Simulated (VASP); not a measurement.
# Density of states of Ir₂P

Ir₂P (space group Fm3̄m, No. 225), a = 5.550 Å. Computed with r²SCAN+rVV10 in VASP (12 × 12 × 12 k-points). The cell was relaxed with r²SCAN+rVV10. Zero is the Fermi level.

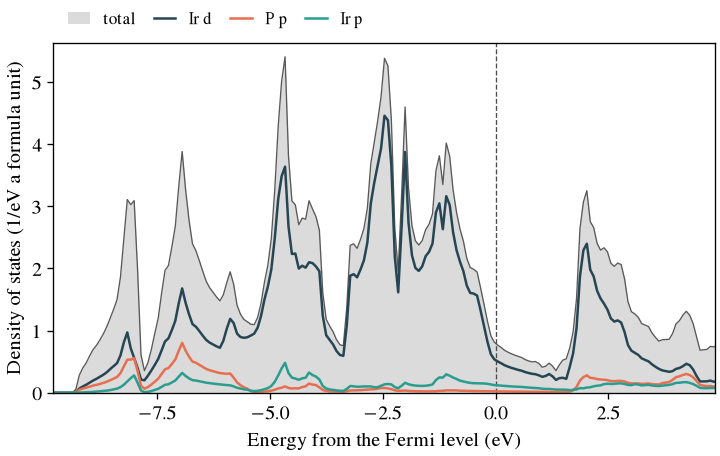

At the Fermi level there are 0.79 states per eV and formula unit; within 0.3 eV of it the states are mostly Ir d (about 70 %), then Ir p (15 %). That is little beside the 2.6 that the 2 eV below average. From about −9.3 eV up to zero the filled states follow one another without a break and hold 21 electrons a formula unit; taken together they are mostly Ir d (about 70 %). The run's other about 2.1 electrons a formula unit lie deeper. The curves by orbital and the shares of the total count only what lies inside spheres round the atoms; the rest lies between them. The run leaves out spin–orbit coupling, which for Ir splits and shifts bands noticeably.

Measured cost: 3.2 min on 2 MPI ranks of Intel Xeon Platinum 8175M at 2.50GHz (Skylake/Cascade Lake), shared host (VASP, SCF and DOS, r2SCAN+rVV10, PIr2, 3 atoms, k-mesh 12×12×12, cutoff 400 eV).
